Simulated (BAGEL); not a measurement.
**NH (imidogen): UHF/6-31G(d) (density fitting with qzvpp-jkfit, spherical functions)**

What is the vertical electron affinity of NH (imidogen) at UHF/6-31G* (density fitting with qzvpp-jkfit, spherical functions)? 

The results are computed with BAGEL 1.2.2.

6 further runs of the same task are left out: 6 set aside as unsound or not needed.

**What is known from experiment.**

Q: What is the bond length?
A: The isotope-independent Born–Oppenheimer equilibrium distance is 103.606721 ± 0.000013 pm, derived from a Dunham analysis of rotational and ro-vibrational data for NH, ¹⁵NH, ND and ¹⁵ND [1].

Q: What are the rotational constants of ¹⁵ND?
A: Millimetre and submillimetre-wave spectroscopy of a discharge in ¹⁵N₂, D₂ and argon, in a cell cooled by liquid nitrogen, gives B₀ = 261083.4809 ± 0.0096 MHz and B₁ = 253597.797 ± 0.024 MHz, with 1σ statistical errors [1]. Zero-point motion places B₀ about 1.4 % below the equilibrium constant, as half the step from B₀ to B₁ shows.

Q: How large is the spin-spin splitting?
A: For ¹⁵ND in v = 0, the same spectra give the electron spin-spin parameter λ₀ = 27544.852 ± 0.022 MHz [1]; the zero-field splitting D is 2λ.

Q: What are the hyperfine constants?
A: In v = 0 of ¹⁵ND, the Fermi contact constants b_F are −26.519 ± 0.020 MHz for ¹⁵N and −10.062 ± 0.021 MHz for D, and the dipolar constants c are 95.154 ± 0.056 MHz and 14.236 ± 0.078 MHz [1]. The deuterium quadrupole coupling eQq is 0.271 ± 0.093 MHz [1], so its 1σ error is about a third of the value.

Q: Where does NH emit?
A: A peak at 336.0 nm in the optical emission of an Ar/H₂/N₂ hollow cathode discharge is attributed, with reference to earlier work, to the A ³Π–X ³Σ⁻ band [2]. It is the position of an emission band, not a vertical excitation energy.

Sources

[1] "The rotational spectrum of $^{15}$ND. Isotopic-independent Dunham-type analysis of the imidogen radical" (2018, arXiv:1811.02370)
[2] "Generation of Ammonia in a Pulsed Hollow Cathode Discharge Operated in an Ar/H2/N2 Gas Mixture Detected by Fourier Transform Infrared" (2024, doi:10.1021/acssuschemeng.4c08054)

The runs below aren't set against these values.

**1. Starting point**

NH has 2 atoms, charge 0, and is taken as a triplet. As SMILES, `[NH]`. The bond length is the measured one.

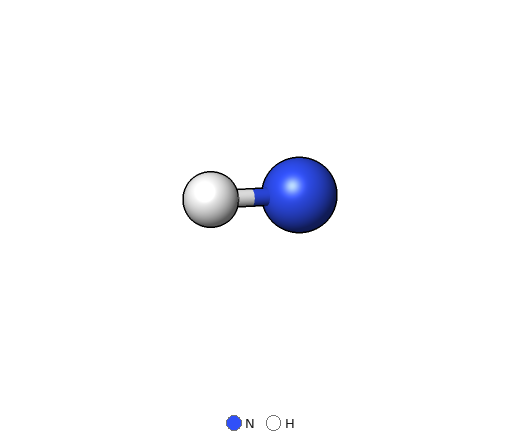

Viewed from a chosen angle; nitrogen blue, hydrogen white.

**2. A single-point energy at UHF/6-31G(d) (density fitting with qzvpp-jkfit, spherical functions)**

hf.json

```json
{ "bagel" : [

{
  "title" : "molecule",
  "basis" : "6-31gs.json",
  "df_basis" : "qzvpp-jkfit",
  "angstrom" : true,
  "geometry" : [
    { "atom" : "N", "xyz" : [    0.000000,    0.000000,    0.000000 ] },
    { "atom" : "H", "xyz" : [    0.000000,    0.000000,    1.036210 ] }
  ]
},
{ "title" : "uhf", "nopen" : 2 },
{ "title" : "print", "file" : "orbitals.molden", "orbitals" : true }

]}
```

The basis set 6-31G* is read from a file made from the Basis Set Exchange's data (not shown).

Run with:

```bash
$ BAGEL_NUM_THREADS=1 BAGEL hf.json > hf.out
```

Log:

```text
* using 1 threads per process

  ===============================================================
  ===============================================================

  *** Geometry ***

  { "atom" : "N", "xyz" : [      0.000000,      0.000000,      0.000000 ] },
  { "atom" : "H", "xyz" : [      0.000000,      0.000000,      1.958153 ] },

  Number of auxiliary basis functions:       95

  Since a DF basis is specified, we compute 2- and 3-index integrals:
    o Being stored without compression. Storage requirement is 0.000 GB

  Number of basis functions:       16
  Number of electrons      :        8

    * METHOD: MOLECULE                             0.01

  *** Open-shell HF ***

  === Nuclear Repulsion ===
     3.5747970727

      * DIIS with orbital gradients will be used.

  === UHF iteration (6-31gs.json) ===
      0        -54.93504064          0.04900003           0.00
      1        -54.95562003          0.00769932           0.00
      2        -54.95785971          0.00385687           0.00
      3        -54.95825677          0.00131237           0.00
      4        -54.95844392          0.00030319           0.00
      5        -54.95847555          0.00003397           0.00
      6        -54.95848086          0.00001634           0.00
      7        -54.95848318          0.00000784           0.00
      8        -54.95848363          0.00000124           0.00
      9        -54.95848363          0.00000015           0.00
     10        -54.95848363          0.00000004           0.00
     11        -54.95848363          0.00000001           0.00
    * SCF iteration converged.

    * S^2 (UHF) is 2.0142

    * Permanent dipole moment:
           (   -0.000000,    -0.000000,    -0.685170) a.u.

    * METHOD: UHF                                  0.03

    * METHOD: PRINT                                0.00

  ===============================================================
```

Run time: 0.18 s. Hardware: 1 thread of Arm Neoverse V2, shared host.

**3. The doublet anion, same level**

hf.json: that of step 2 with these lines changed.

```diff
@@ -12,4 +12,12 @@
 },
-{ "title" : "uhf", "nopen" : 2 },
-{ "title" : "print", "file" : "orbitals.molden", "orbitals" : true }
+{
+  "title" : "uhf",
+  "charge" : -1,
+  "nopen" : 1
+},
+{
+  "title" : "print",
+  "file" : "orbitals.molden",
+  "orbitals" : true
+}
```

The basis set 6-31G* is read from a file made from the Basis Set Exchange's data (not shown).

Run with:

```bash
$ BAGEL_NUM_THREADS=1 BAGEL hf.json > hf.out
```

Log:

```text
* using 1 threads per process

  ===============================================================
  ===============================================================

  *** Geometry ***

  { "atom" : "N", "xyz" : [      0.000000,      0.000000,      0.000000 ] },
  { "atom" : "H", "xyz" : [      0.000000,      0.000000,      1.958153 ] },

  Number of auxiliary basis functions:       95

  Since a DF basis is specified, we compute 2- and 3-index integrals:
    o Being stored without compression. Storage requirement is 0.000 GB

  Number of basis functions:       16
  Number of electrons      :        8

    * METHOD: MOLECULE                             0.01

  *** Open-shell HF ***

  === Nuclear Repulsion ===
     3.5747970727

      * DIIS with orbital gradients will be used.

  === UHF iteration (6-31gs.json) ===
      0        -54.72851828          0.12811146           0.00
      1        -54.83506351          0.05009697           0.00
      2        -54.85504906          0.02447136           0.00
      3        -54.85980999          0.00177275           0.00
      4        -54.85989583          0.00027863           0.00
      5        -54.85990925          0.00004900           0.00
      6        -54.85991196          0.00001454           0.00
      7        -54.85991323          0.00000492           0.00
      8        -54.85991362          0.00000206           0.00
      9        -54.85991375          0.00000085           0.00
     10        -54.85991378          0.00000032           0.00
     11        -54.85991379          0.00000009           0.00
     12        -54.85991379          0.00000004           0.00
     13        -54.85991379          0.00000002           0.00
     14        -54.85991379          0.00000001           0.00
    * SCF iteration converged.

    * S^2 (UHF) is 0.7554

    * Permanent dipole moment:
           (   -0.000000,    -0.000000,    -0.552633) a.u.

    * METHOD: UHF                                  0.03

    * METHOD: PRINT                                0.00

  ===============================================================
```

Wall time 0.2 s (1 thread of Arm Neoverse V2, shared host).

**4. Outcome**

At UHF/6-31G* (density fitting with qzvpp-jkfit, spherical functions):

```
                                         quantity         value
                         triplet NH: total energy  -54.95848 Eh
                        triplet NH: dipole moment        1.74 D
                                 triplet NH: ⟨S²⟩         2.014
                      doublet anion: total energy  -54.85991 Eh
                              doublet anion: ⟨S²⟩         0.755
vertical electron affinity (to the doublet anion)     -2.682 eV
```

**Reading.** The anion lies 2.68 eV (62 kcal/mol) above the neutral: the electron isn't bound at this level, and such a value depends on the basis. Without diffuse functions anions come out too high. Hartree–Fock misses the correlation that binds many anions.
